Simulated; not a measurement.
# The substitutional impurity Te_O in MgO (Fm-3m) at charge 0, part 2 of 2

Wanted: the geometry of Te_O at charge 0 in MgO (Fm-3m), and the states that it brings. We take a cell of 54 host atoms with 1 O taken out and 1 Te put in.

Plane-wave PAW DFT, r2SCAN; relaxation and single points of a defect supercell.

So far: The starting structure; Relaxation, r2SCAN.

### Step 3. Single point

Level of this step: plane-wave PAW DFT, r2SCAN; single point of a neutral defect supercell on the structure relaxed with r2SCAN; PAW set soft_1.

The relaxed structure is kept and the sampling changed to a 2×2×2 shifted mesh. This run also reports how far each state near the gap is spread.

The sampling is now a 2×2×2 shifted mesh.

Input file q0.point/input.yaml:

```yaml
crystal:
  checkpoint: "../q0.relax.run"
  host: checkpoint
basis:
  ecutwfc: 500
  xc_grid: 2
hamiltonian:
  xc: r2scan
  pseudopotentials: { kind: paw, paw: { folder: soft_1 } }
kpoints:
  mp_grid: { grid: [2, 2, 2], shift: [0.5, 0.5, 0.5] }
scf:
  occupations: { method: fermi_dirac, width: 0.01 }
  max_iter: 60
output:
  forces: true
  eigenvalues: true
  charged_corrections:
    epsilon: 3.24
    static_epsilon: 10.37
    defect_position: [0.5, 0.5, 0.5]
  eigenstates: { localisation: true }
  populations: true
  band_densities: [{ bands: [v1, v1] }, { bands: [c1, c1] }]
  write_density: true
  write_potential: true
  volumetric_format: npy
  elf: true
checkpoint:
  read: "../q0.relax.run"
  write: "../q0.point.run"
  compress: false
  write_wavefunctions: false
  write_every: 100000
```

On the command line:

```console
$ dft run input.yaml --threads 4 --pin off --max-ram 7536MiB --backend cpu --events-out ev --progress --plain --runs-dir out
```

Numbers of over 12 decimals in the logs are rounded to 6 here.

Log:

```text
[...]
crystal.checkpoint: the structure is that of <dir>, a `relax` run, at its step 7: its result, under r2scan at a charge of 0 e; 54 atoms read, 0 with a starting moment; crystal.structure_sha256 for this input is
[...]
Crystal: 54 atoms, lattice volume = 502.776 Å³
Basis set: ecut = 500 eV, 12675 PW (Γ), exchange–correlation on 144×144×144 points (8 copies of the dense FFT grid, shifted against one another)
Bands: 275, of which v1, the nominal top of the filled ones, is band 221 counted from 1 (220 counted from 0)
Symmetry: 1 space group operations
[...]
k-points: 4 of 8 (time reversal used)
[...]
SCF iter   6: F=-73870.378344 eV  HF=-73870.378344 eV  |F-HF|=4.95e-10  |Δ(HF+E_count)|=   6.90e-8  Δρ=5.09e-6  dr2=9.54e-8  dr2_τ=8.87e-9  ethr=2.26e-11  ⟨swp⟩=13.5  Hψ=8631  notcnv=0
SCF 1 converged in 6 iterations: F = -73870.378344 eV  dr2 = 9.54e-8
[...]
SCF converged after 6 iterations
Free energy (F): -73870.378344 eV
[...]
Internal energy: -73870.378344 eV  (E = F + TS)
E sigma→0 (E₀):  -73870.378344 eV
Fermi energy:    12.336832 eV
[...]
--- Forces (eV/Å), atoms counted from 1 ---
  atom   1  Mg    -0.00105269    -0.00095262     0.00050648
  atom   2  O      0.00219146     0.00358581     0.00245852
  [... 9 atoms left out ...]
  atom  12  O     -0.00690754    -0.00068540     0.00869073
  [... 11 atoms left out ...]
  atom  24  O      0.00111564    -0.00688668     0.00711275
  [... 3 atoms left out ...]
  atom  28  Te    -0.00322766    -0.00177497     0.00137805
  atom  29  Mg    -0.00474454     0.00311102    -0.00088938
  atom  30  O     -0.00150986    -0.00244968    -0.00986040
  [... 2 atoms left out ...]
  atom  33  Mg     0.00352744     0.00553098    -0.00137774
  [... 1 atom left out ...]
  atom  35  Mg    -0.00215323     0.00137823     0.00171666
  [... 9 atoms left out ...]
  atom  45  Mg     0.00185078    -0.00526909     0.00220219
  [... 1 atom left out ...]
  atom  47  Mg     0.00778671    -0.00316667    -0.00117763
  [... 3 atoms left out ...]
  atom  51  Mg     0.00417061    -0.00159323    -0.00527794
  [... 3 atoms left out ...]
  max |Σ_I F_I| component: 1.24e-2 eV/Å
--- Band table (eV) ---
[...]
[... further k-points left out ...]
--- Löwdin populations: 54 sites ---
  site symbol       q [e]
     0     Mg      8.4162
     1      O      7.4251
  [... 9 atoms left out ...]
    11      O      7.4284
  [... 11 atoms left out ...]
    23      O      7.4284
  [... 3 atoms left out ...]
    27     Te     17.3159
    28     Mg      8.4484
    29      O      7.4282
  [... 2 atoms left out ...]
    32     Mg      8.4484
  [... 1 atom left out ...]
    34     Mg      8.4484
  [... 9 atoms left out ...]
    44     Mg      8.4484
  [... 1 atom left out ...]
    46     Mg      8.4484
  [... 3 atoms left out ...]
    50     Mg      8.4484
  [... 3 atoms left out ...]
  spilling = 0.008431 (of n_electrons = 442.000000)
--- Band densities, each state counted as filled ---
  window                                       electrons  max residual (eV)  cut levels
  bands: [v1, v1]                               2.000000             2.9e-9           0
  bands: [c1, c1]                               2.000000             1.2e-4           0
```

The job ended after 74 s (4 threads of Arm Neoverse V1, shared host; peak memory 3.5 GiB).

Under r2SCAN at a 2×2×2 shifted mesh the largest force component on this structure is 0.01 eV/Å.

States next to the filling edge at the first k-point, on the run's own zero (eigenstates.tsv). The participation number counts the atoms that a state is spread over, of 54; bands count from 0.

| spin | band | energy (eV) | occupation | participation | largest share on | share |
| --- | --- | --- | --- | --- | --- | --- |
| both | 215 | 7.962 | 2.00 | 17.7 | O2 | 0.10 |
| both | 216 | 8.111 | 2.00 | 24.4 | O20 | 0.06 |
| both | 217 | 8.112 | 2.00 | 24.4 | O46 | 0.06 |
| both | 218 | 9.816 | 2.00 | 5.4 | Te28 | 0.39 |
| both | 219 | 10.074 | 2.00 | 5.6 | Te28 | 0.38 |
| both | 220 | 10.076 | 2.00 | 5.6 | Te28 | 0.38 |
| both | 221 | 14.592 | 0.00 | 52.8 | O6 | 0.02 |
| both | 222 | 16.399 | 0.00 | 53.2 | O2 | 0.03 |
| both | 223 | 16.827 | 0.00 | 47.9 | Te28 | 0.03 |
| both | 224 | 16.938 | 0.00 | 47.7 | Te28 | 0.04 |
| both | 225 | 16.938 | 0.00 | 47.8 | O32 | 0.04 |

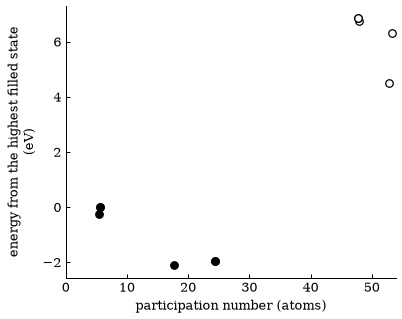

States next to the filling edge at the first k-point: energy against spread. Filled marks are occupied, open marks empty.

Under r2SCAN at the first k-point of a 2×2×2 shifted mesh, the highest filled state is spread over 6 of 54 atoms, and the lowest empty one, 4.52 eV above it, is spread over 53 of 54 atoms.

Valence electrons by atom (Löwdin), nearest atoms first, with the excess over far atoms of the same element, which can also hold differences between inequivalent host sites (the log counts sites from 0):

| atom | distance from the centre (Å) | electrons | excess |
| --- | --- | --- | --- |
| Te28 | 0.00 | 17.316 | - |
| Mg47 | 2.38 | 8.448 | 0.015 |
| Mg29 | 2.38 | 8.448 | 0.015 |
| Mg35 | 2.38 | 8.448 | 0.015 |
| Mg45 | 2.38 | 8.448 | 0.015 |
| Mg51 | 2.38 | 8.448 | 0.015 |
| Mg33 | 2.39 | 8.448 | 0.015 |
| O24 | 3.05 | 7.428 | 0.000 |

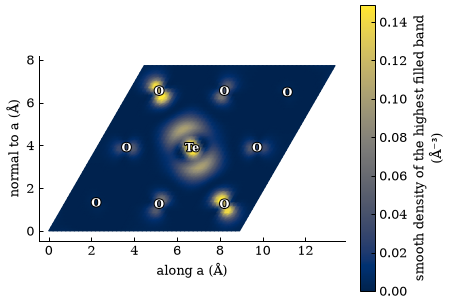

Smooth density of the highest filled band in the ac plane at fractional y = 0.500, through the centre, with atoms of O and Te within 0.45 Å of it.

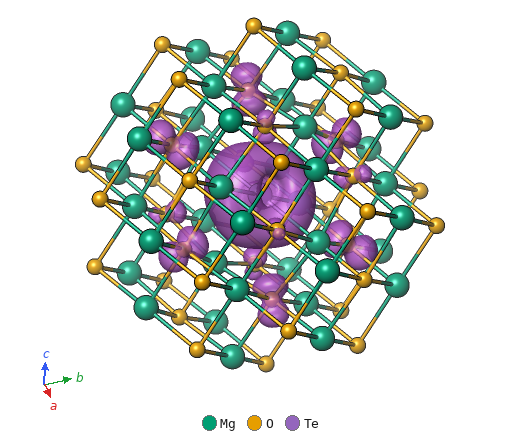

Surface of smooth density of the highest filled band = 0.028 Å⁻³, which holds about 70 % of the integral of its size. Atoms within 5.5 Å of the centre are drawn.

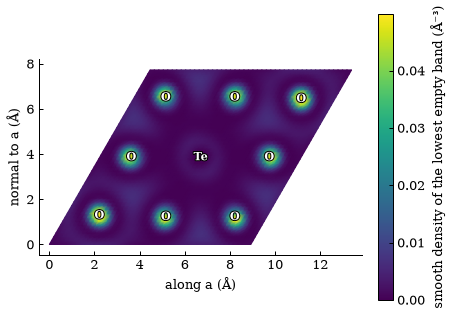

Smooth density of the lowest empty band in the ac plane at fractional y = 0.500, through the centre, with atoms of O and Te within 0.45 Å of it.

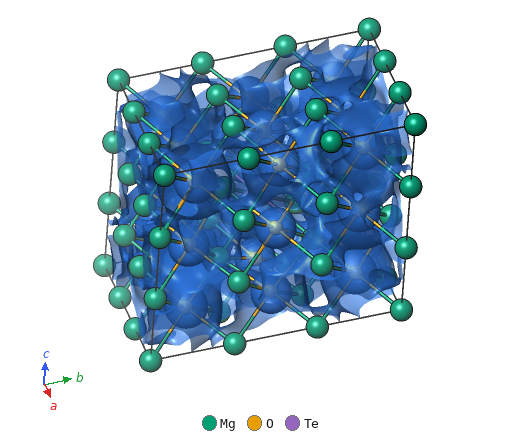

Surface of smooth density of the lowest empty band = 0.0038 Å⁻³, which holds about 70 % of the integral of its size. Bonds to atoms that aren't drawn are left out.

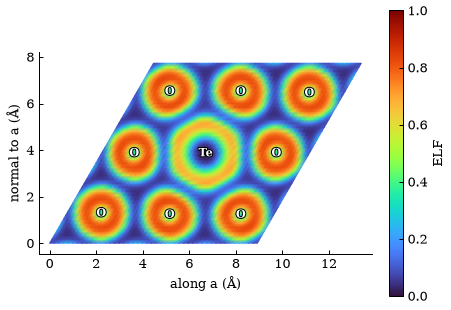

ELF in the ac plane at fractional y = 0.500, through the centre, with atoms of O and Te within 0.45 Å of it. It is the smooth field of the valence electrons, not physical close to the nuclei.

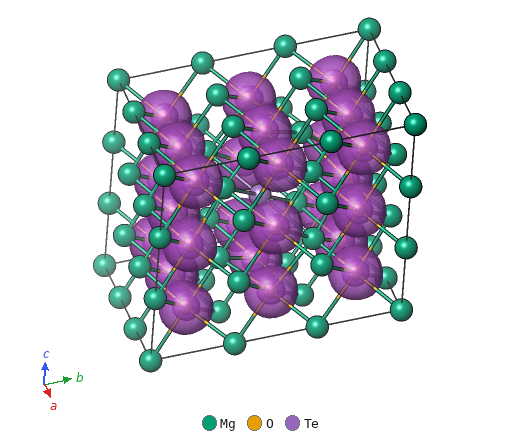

Surface of ELF = 0.76. Bonds to atoms that aren't drawn are left out.

From the caveats of place-levels on the r2SCAN run of this state at a 2×2×2 shifted mesh, each cut to its opening words:

- charge 0: its alignment with the host at atomic sites is doubtful: the cell is too small to show whether the defect's potential has decayed: take a larger one

### Step 4. Summary of results

* charge: 0
* total moment: none, the run has no spin polarisation
* energy gained in the first finished relaxation of this state as set up: 9.17 eV, from the randomly displaced start
* largest displacement from the ideal sites: 0.28 Å
* neighbours of Te28: Mg 2.38, Mg 2.38, Mg 2.38, Mg 2.38, Mg 2.38, Mg 2.38 Å
* move of Te28 off its site: 0.00 Å
* highest filled state at the first k-point: spread over 6 of 54 atoms
* lowest empty state at the first k-point: 4.52 eV above it, spread over 53 of 54 atoms

What this shows: At charge 0 the cell relaxes by 9.17 eV from its start (a figure that depends in part on that start) in its first finished relaxation; after the last one (r2SCAN) atoms stand up to 0.28 Å from the ideal sites; at the first k-point the highest filled state is spread over 6 of 54 atoms and the lowest empty one lies 4.52 eV above it. place-levels (r2SCAN) holds charge 0 at 0 μB, and puts (+1/0) at 1.34 eV and (0/−1) at 5.72 eV (with band filling) above the valence top, with a gap of 5.68 eV. The energy fell by 9.171 eV from the randomly displaced start; against the sites as typed, Mg35 ends farthest off, by 0.28 Å, once the mean shift is taken out. What this leaves open: the images are only 8.9 Å apart; r2SCAN makes the gap too small and tends to spread out bound carriers; spin–orbit coupling, which can matter with heavy atoms, is left out.

[Logs are printed without paths, hosts, clocks, repeated set-up lines and the standing remarks that a program may print on its own settings, such as how far it seeks lower states.]

[Hosts, paths, dates, database ids (printed as entryN), source tags and the programs' standing remarks are cut or masked in the printed files.]

[A defect's name tells the site on which it was built; relaxed atoms can leave that site.]

[For some hosts the program warned that the k-mesh of the response run may be too coarse for force constants and the static dielectric constant; such warnings are not shown here.]
